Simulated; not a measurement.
# Si_Y in Y2S3 (Pnma), charge +1, part 2 of 3

How does the lattice of Y2S3 (Pnma) respond to Si_Y at charge +1, and which states lie at the filling edge? The model is a cell of 60 host atoms with 1 Y taken out and 1 Si put in.

Plane-wave PAW DFT, PBEsol; relaxation and single points of a defect supercell at fixed charge in a uniform background.

So far: Set-up; Relaxing the atoms, PBEsol.

## 2. Relaxing the atoms, PBEsol (continued)

Level of this step: plane-wave PAW DFT, PBEsol; relaxation of all atoms of a defect supercell at fixed charge in a uniform background.

The steps of the relaxation:

```
step  energy less that of the first step (eV)  largest force component (eV/Å)
   1                                   0.0000                          1.0836
   2                                  -0.9365                          0.9475
   3                                  -1.6623                          1.0735
   4                                  -2.0723                          0.9150
   5                                  -2.4958                          0.7354
   6                                  -2.6872                          0.9027
   7                                  -2.7885                          0.3625
   8                                  -2.8374                          0.1762
   9                                  -2.9061                          0.3212
  10                                  -2.9421                          0.6421
  11                                  -3.0671                          0.2513
  12                                  -3.0725                          0.1750
  13                                  -3.0865                          0.1558
  14                                  -3.0885                          0.0394
  15                                  -3.0891                          0.0167
```

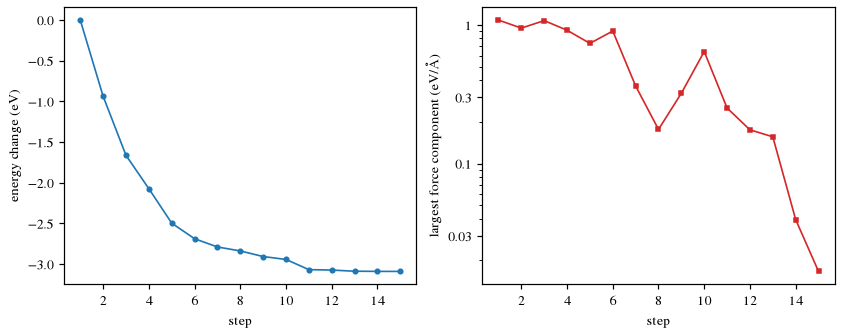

Energy and largest force along the relaxation.

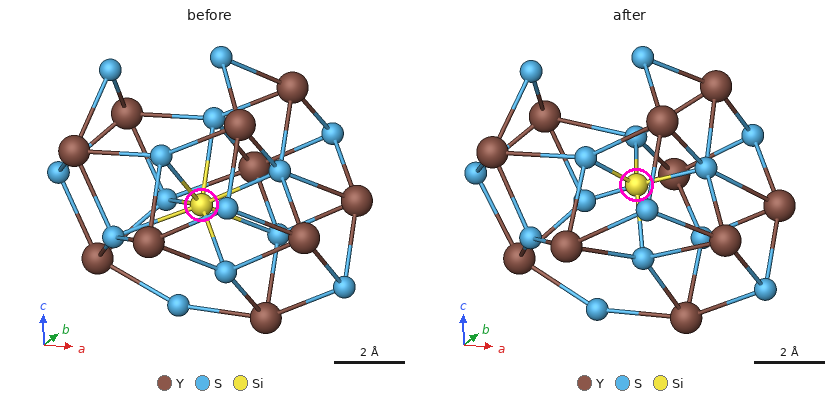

Before and after: the atoms that start within 5 Å of the centre. Si27, which moves most, is ringed if it is among them.

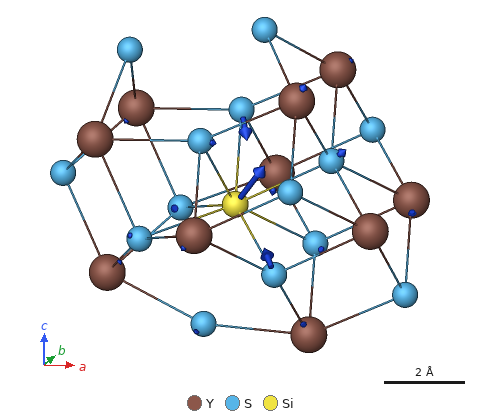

Displacements in the relaxation from the typed sites near the centre, exaggerated, the mean shift taken out; the longest in the cell stands for 1.08 Å.

The atoms that moved most (Å, from the sites as typed, ahead of the random displacement, the mean shift of all atoms taken out):

```
atom      dx      dy      dz  length
Si27   0.635  -0.357   0.803   1.085
 S39   0.207  -0.422  -0.392   0.612
 S11  -0.267   0.389   0.322   0.571
 S29   0.176  -0.037   0.145   0.230
  Y3   0.085  -0.061   0.150   0.183
 Y47  -0.018  -0.049  -0.161   0.169
 Y25  -0.016   0.078  -0.136   0.158
 S34  -0.098   0.106  -0.040   0.150
```

The largest force component ends at 0.0167 eV/Å, within the tolerance of 0.02 eV/Å. The energy fell by 3.09 eV, counted from the randomly displaced start.

Neighbours of Si27 at the end:

```
atom  distance (Å)
 S19         2.155
 S29         2.166
 S39         2.175
 S11         2.245
 S31         3.358
 S14         3.397
  Y3         3.407
  Y7         3.687
 Y23         3.693
```

Among the atoms that came to bonding distance: S19–Si27 2.16 Å (from 2.80); S29–Si27 2.17 Å (from 2.81); S39–Si27 2.18 Å (from 2.80).

## 3. Single point

This run also reports how far each state near the gap is spread.

qp1.point/input.yaml

```yaml
crystal:
  checkpoint: "../qp1.relax.run"
  host: checkpoint
total_charge: 1
basis:
  ecutwfc: 420
  xc_grid: 2
hamiltonian:
  xc: pbesol
kpoints:
  mp_grid: { grid: [1, 1, 1], shift: [0.25, 0.25, 0.25] }
scf:
  occupations: { method: fixed }
  max_iter: 100
output:
  forces: true
  eigenvalues: true
  charged_corrections:
    epsilon: [8.76, 8.51, 9.09]
    static_epsilon: [17.61, 17.53, 18.94]
    defect_position: [0.308155, 0.416667, 0.504586]
  eigenstates: { localisation: true }
  populations: true
  band_densities: [{ bands: [v1, v1] }, { bands: [c1, c1] }]
  write_density: true
  write_potential: true
  volumetric_format: npy
checkpoint:
  read: "../qp1.relax.run"
  write: "../qp1.point.run"
  compress: false
  write_wavefunctions: false
  write_every: 100000
```

Started as:

```
dft run input.yaml --threads 4 --pin off --max-ram 6594MiB --backend cpu --events-out ev --progress --plain --runs-dir out
```

Numbers of over 12 decimals in the logs are rounded to 6 here.

The program printed:

```text
[...]
crystal.checkpoint: the structure is that of <dir>, a `relax` run, at its step 15: its result, under pbesol at a charge of 1 e; 60 atoms read, 0 with a starting moment; crystal.structure_sha256 for this input is
[...]
Crystal: 60 atoms, lattice volume = 1244.843 Å³
Basis set: ecut = 420 eV, 24355 PW (Γ), exchange–correlation on 144×160×144 points (8 copies of the dense FFT grid, shifted against one another)
Bands: 296, of which v1, the nominal top of the filled ones, is band 236 counted from 1 (235 counted from 0)
Symmetry: 1 space group operations
[...]
k-points: 1
[...]
SCF iter   1: F=—  HF=-119898.649433 eV  |F-HF|=—  |Δ(HF+E_count)|=         —  Δρ=1.10e-6  dr2=2.44e-8  ethr=1.64e-11  ⟨swp⟩=3.0  Hψ=727  notcnv=0
[...]
SCF iter   2: F=-119898.649433 eV  HF=-119898.649433 eV  |F-HF|=1.38e-9  |Δ(HF+E_count)|=   1.25e-9  Δρ=6.55e-7  dr2=7.89e-9  ethr=5.18e-12  ⟨swp⟩=7.0  Hψ=1406  notcnv=0
SCF 1 converged in 2 iterations: F = -119898.649433 eV  dr2 = 7.89e-9
[...]
SCF converged after 2 iterations
Free energy (F): -119898.649433 eV
[...]
Internal energy: -119898.649433 eV  (E = F + TS)
E sigma→0 (E₀):  -119898.649433 eV
Fermi energy:    8.960034 eV
[...]
--- Forces (eV/Å), atoms counted from 1 ---
  atom   1  Y      0.00133335    -0.00019228     0.00235436
  atom   2  Y      0.00003235    -0.00088274    -0.00030284
  [... 8 atoms left out ...]
  atom  11  S      0.00159624    -0.00904307     0.00274760
  [... 2 atoms left out ...]
  atom  14  S     -0.00167040    -0.00080147    -0.00174952
  [... 4 atoms left out ...]
  atom  19  S      0.00309480     0.00465686    -0.00731689
  [... 1 atom left out ...]
  atom  21  Y     -0.00340590     0.00634589    -0.00698948
  [... 5 atoms left out ...]
  atom  27  Si    -0.00136830    -0.00308520    -0.00508831
  [... 1 atom left out ...]
  atom  29  S     -0.00780514     0.00141045    -0.00450520
  [... 1 atom left out ...]
  atom  31  S     -0.00138854     0.00012991    -0.00022679
  [... 2 atoms left out ...]
  atom  34  S      0.00225253    -0.00189187    -0.00221960
  [... 3 atoms left out ...]
  atom  38  S      0.00221745     0.00059888     0.00169258
  atom  39  S     -0.01666274    -0.00850901     0.00332017
  [... 21 atoms left out ...]
  max |Σ_I F_I| component: 2.22e-5 eV/Å
[...]
F Makov-Payne    = n/a  (the rows are of the electrons' constant alone; dft place-levels tells what screens the charge)
[...]
--- Band table (eV) ---
[...]
--- Löwdin populations: 60 sites ---
  site symbol       q [e]
     0      Y     10.4045
     1      Y     10.4015
  [... 8 atoms left out ...]
    10      S      6.2975
  [... 2 atoms left out ...]
    13      S      6.3566
  [... 4 atoms left out ...]
    18      S      6.2602
  [... 1 atom left out ...]
    20      Y     10.3991
  [... 5 atoms left out ...]
    26     Si      3.2733
  [... 1 atom left out ...]
    28      S      6.2044
  [... 1 atom left out ...]
    30      S      6.3406
  [... 2 atoms left out ...]
    33      S      6.3307
  [... 3 atoms left out ...]
    37      S      6.3430
    38      S      6.2921
  [... 21 atoms left out ...]
  spilling = 0.004242 (of n_electrons = 472.000000)
--- Band densities, each state counted as filled ---
  window                                       electrons  max residual (eV)  cut levels
  bands: [v1, v1]                               2.000000             1.0e-9           0
  bands: [c1, c1]                               2.000000             9.2e-5           0
```

Run time: 5.7 s. Hardware: 4 threads of AMD EPYC 9R45, shared host; peak memory 2.1 GiB; 21 s of CPU time.

From eigenstates.tsv, first k-point; energies on the run's zero. The participation number counts the atoms that a state is spread over, of 60; bands count from 0.

```
spin  band  energy (eV)  occupation  participation  largest share on  share
both   230        8.448        2.00           38.9               S38   0.06
both   231        8.473        2.00           32.4               S13   0.06
both   232        8.542        2.00           28.8               S34   0.10
both   233        8.631        2.00           38.3               S59   0.05
both   234        8.695        2.00           31.8               S38   0.06
both   235        8.960        2.00           31.2               S56   0.07
both   236       10.040        0.00           49.9              Si27   0.04
both   237       10.340        0.00           16.7              Si27   0.17
both   238       10.703        0.00           44.9                Y1   0.05
both   239       10.798        0.00           44.7                Y4   0.04
both   240       10.896        0.00           38.9               Y43   0.06
```

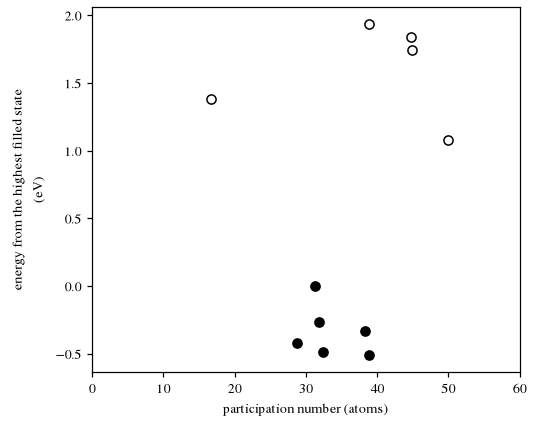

States next to the filling edge at the first k-point: energy against spread. Filled marks are occupied, open marks empty.

Under PBEsol at one point at (¼, ¼, ¼), the highest filled state is spread over 31 of 60 atoms, and the lowest empty one, 1.08 eV above it, is spread over 50 of 60 atoms.

Valence electrons by atom (Löwdin), nearest atoms first, with the excess over far atoms of the same element, which can also hold differences between inequivalent host sites (the log counts sites from 0):

```csv
atom,distance from the centre (Å),electrons,excess
Si27,1.09,3.273,-
S39,2.21,6.292,-0.048
S11,2.23,6.298,-0.043
S19,2.79,6.260,-0.080
S14,2.87,6.357,0.016
S31,2.91,6.341,0.000
S34,2.96,6.331,-0.010
S29,3.04,6.204,-0.136
```

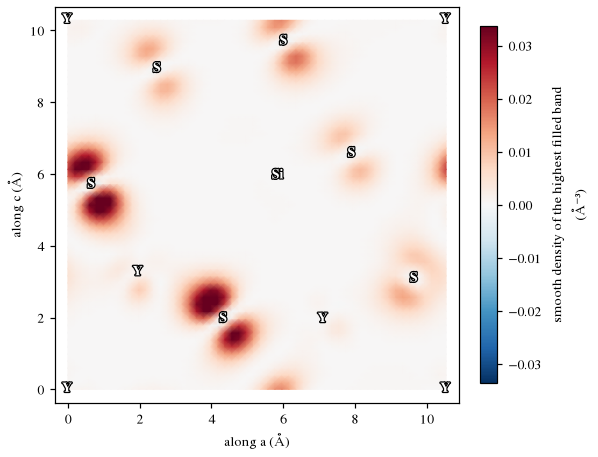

Smooth density of the highest filled band in the ac plane at fractional y = 0.417, through the centre, with atoms of Y and Si and S within 0.45 Å of it.

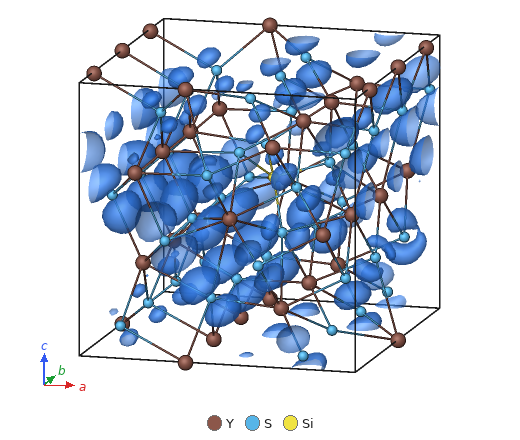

Surface of smooth density of the highest filled band = 0.0067 Å⁻³, which holds about 50 % of the integral of its size.

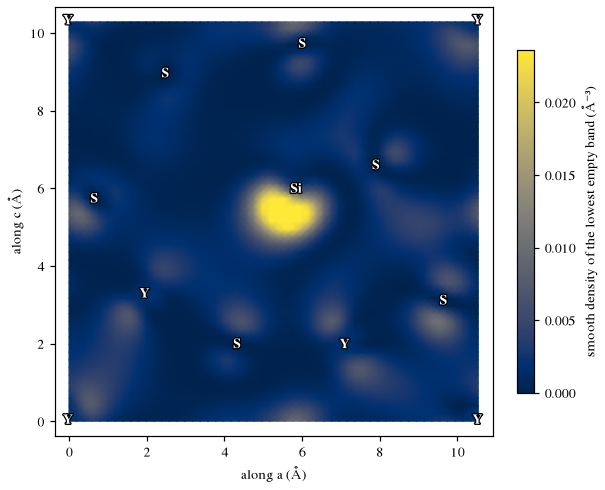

Smooth density of the lowest empty band in the ac plane at fractional y = 0.417, through the centre, with atoms of Y and Si and S within 0.45 Å of it.

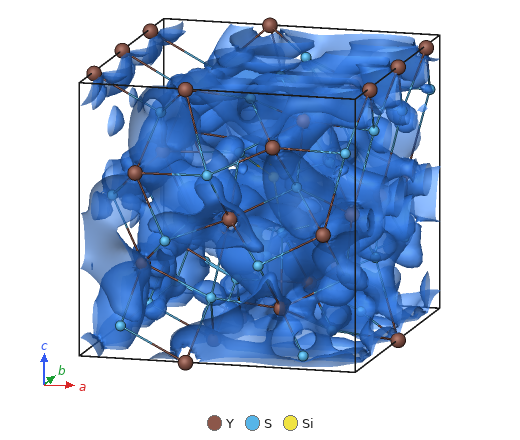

Surface of smooth density of the lowest empty band = 0.0019 Å⁻³, which holds about 70 % of the integral of its size.

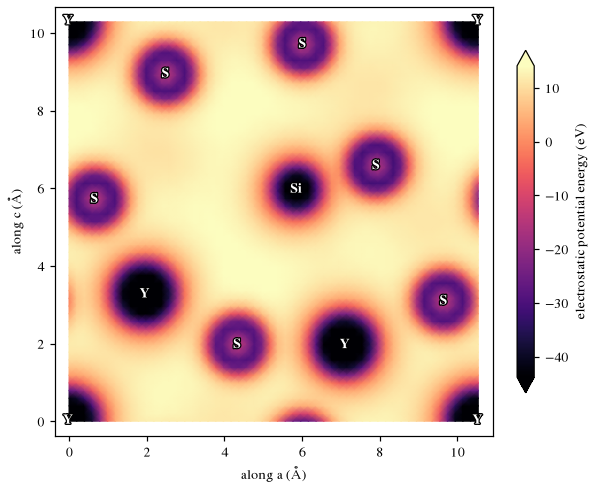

Electrostatic potential energy in the ac plane at fractional y = 0.417, through the centre, with atoms of Y and Si and S within 0.45 Å of it. With pseudopotentials it is smooth inside the atoms' cores, unlike the true potential.

## 4. A faulty input

The same state is set up once more, with less care.

qp1.try0/input.yaml

```yaml
crystal:
  lattice:
    - [10.5385497, 0.0, 0.0]
    - [0.0, 11.48603221, 0.0]
    - [0.0, 0.0, 10.2840407]
  atoms:
    - { symbol: "Y", position: [0.48892069, 0.07869585, 0.17989487] }
    - { symbol: "Y", position: [0.98601707, 0.08551905, 0.3145974] }
    - { symbol: "Y", position: [0.51913909, 0.24492098, 0.82779514] }
    - { symbol: "Y", position: [0.00643818, 0.25215252, 0.68459212] }
    - { symbol: "Y", position: [0.69401941, 0.24837833, 0.49573208] }
    - { symbol: "Y", position: [0.19131309, 0.2531129, 0.00736991] }
    - { symbol: "Y", position: [0.30205433, 0.07987437, 0.49551265] }
    - { symbol: "Y", position: [0.80896936, 0.08398949, 0.99713822] }
    - { symbol: S, position: [0.54323466, 0.08500838, 0.62446732] }
    - { symbol: S, position: [0.04988725, 0.08660715, 0.86890188] }
    - { symbol: S, position: [0.42983296, 0.28409446, 0.40572523] }
    - { symbol: S, position: [0.95450666, 0.25074035, 0.12705098] }
    - { symbol: S, position: [0.620502, 0.25101656, 0.0667663] }
    - { symbol: S, position: [0.11553883, 0.24539907, 0.44772984] }
    - { symbol: S, position: [0.3768421, 0.08196336, 0.94056013] }
    - { symbol: S, position: [0.87510513, 0.0835703, 0.55662567] }
    - { symbol: S, position: [0.72070202, 0.08522649, 0.30190925] }
    - { symbol: S, position: [0.2318676, 0.08617863, 0.20141141] }
    - { symbol: S, position: [0.28533425, 0.24947, 0.69761784] }
    - { symbol: S, position: [0.77317084, 0.25057433, 0.80695892] }
    - { symbol: "Y", position: [0.48501554, 0.42321498, 0.19172458] }
    - { symbol: "Y", position: [0.99608616, 0.41804375, 0.31855134] }
    - { symbol: "Y", position: [0.51681446, 0.58531287, 0.81751424] }
    - { symbol: "Y", position: [0.00601292, 0.58162916, 0.680084] }
    - { symbol: "Y", position: [0.69221322, 0.59038209, 0.48433661] }
    - { symbol: "Y", position: [0.18870074, 0.58249788, 0.01099481] }
    - { symbol: Si, position: [0.36777437, 0.38577901, 0.58093727] }
    - { symbol: "Y", position: [0.80923405, 0.41817451, 1.00243974] }
    - { symbol: S, position: [0.56267939, 0.41369056, 0.64001074] }
    - { symbol: S, position: [0.04830604, 0.41861764, 0.8700286] }
    - { symbol: S, position: [0.45835822, 0.59075399, 0.36745953] }
    - { symbol: S, position: [0.95273789, 0.58481632, 0.12751016] }
    - { symbol: S, position: [0.62297917, 0.58464928, 0.05695616] }
    - { symbol: S, position: [0.11134452, 0.59278838, 0.44063164] }
    - { symbol: S, position: [0.38285259, 0.41739122, 0.94427042] }
    - { symbol: S, position: [0.87464491, 0.41710046, 0.55622468] }
    - { symbol: S, position: [0.72761109, 0.41531075, 0.30136919] }
    - { symbol: S, position: [0.22346601, 0.41774182, 0.19233576] }
    - { symbol: S, position: [0.29184427, 0.54679972, 0.66058367] }
    - { symbol: S, position: [0.77345772, 0.58318066, 0.80241821] }
    - { symbol: "Y", position: [0.48917646, 0.7505983, 0.18098753] }
    - { symbol: "Y", position: [0.98467488, 0.75404064, 0.3124442] }
    - { symbol: "Y", position: [0.50798908, 0.915318, 0.80744022] }
    - { symbol: "Y", position: [0.0089863, 0.91662051, 0.68445256] }
    - { symbol: "Y", position: [0.69008584, 0.91819708, 0.49804987] }
    - { symbol: "Y", position: [0.19157184, 0.91717958, 0.00069283] }
    - { symbol: "Y", position: [0.30574578, 0.74599233, 0.487152] }
    - { symbol: "Y", position: [0.80933145, 0.75061852, 0.99508693] }
    - { symbol: S, position: [0.54266861, 0.74787813, 0.62313971] }
    - { symbol: S, position: [0.05070696, 0.74657835, 0.86731846] }
    - { symbol: S, position: [0.45410538, 0.91909605, 0.3707241] }
    - { symbol: S, position: [0.95492553, 0.91963601, 0.12089063] }
    - { symbol: S, position: [0.6177305, 0.91847306, 0.05051829] }
    - { symbol: S, position: [0.11638755, 0.91791662, 0.44167852] }
    - { symbol: S, position: [0.37458925, 0.74519208, 0.93519841] }
    - { symbol: S, position: [0.87398511, 0.75282037, 0.55561785] }
    - { symbol: S, position: [0.72774614, 0.75659661, 0.29583193] }
    - { symbol: S, position: [0.22862948, 0.75494503, 0.19763237] }
    - { symbol: S, position: [0.27046403, 0.91395807, 0.6913056] }
    - { symbol: S, position: [0.77104302, 0.91754487, 0.80100881] }
  host:
    repeats: [1, 3, 1]
    atoms:
      - { symbol: "Y", position: [0.48953918, 0.25, 0.18703628] }
      - { symbol: "Y", position: [0.98953918, 0.25, 0.31296372] }
      # ... 18 more atoms of the perfect host
total_charge: 1
basis:
  ecutwfc: 420
  xc_grid: 2
hamiltonian:
  xc: pbesol
kpoints:
  mp_grid: { grid: [1, 1, 1], shift: [0.25, 0.25, 0.25] }
scf:
  occupations: { method: fermi_dirac, width: 0.3 }
  n_extra_bands: 0
  max_iter: 80
output:
  forces: true
  eigenvalues: true
  charged_corrections:
    epsilon: [8.76, 8.51, 9.09]
    static_epsilon: [17.61, 17.53, 18.94]
    defect_position: [0.308155, 0.416667, 0.504586]
```

The program printed:

```text
Error: inconsistent input (scf.n_extra_bands, scf.occupations.method): n_bands = 236 leaves no empty band above the 236 bands per channel that the deck's 472 electrons occupy, and the occupations search for the Fermi level (a smearing at a finite width, or [...]
```

Wall time 0.06 s (4 threads); peak memory 0.11 GiB.

The program refused the input before any cycle.

The program's message: “Error: inconsistent input (scf.n_extra_bands, scf.occupations.method): n_bands = 236 leaves no empty band above the 236 bands per channel that the deck's 472 electrons occupy, and the occupations sear …”

The fault put into the input: too few bands.

What was changed: scf.n_extra_bands = 0 and scf.occupations = {"method": "fermi_dirac", "width": 0.3} (was {"method": "fixed"}).

(Part 2 of 3 ends here.)

[Logs are printed without paths, hosts, clocks, repeated set-up lines and the standing remarks that a program may print on its own settings, such as how far it seeks lower states.]

[Hosts, paths, dates, database ids (printed as entryN), source tags and the programs' standing remarks are cut or masked in the printed files.]

[A defect's name tells the site on which it was built; relaxed atoms can leave that site.]

[For some hosts the program warned that the k-mesh of the response run may be too coarse for force constants and the static dielectric constant; such warnings are not shown here.]
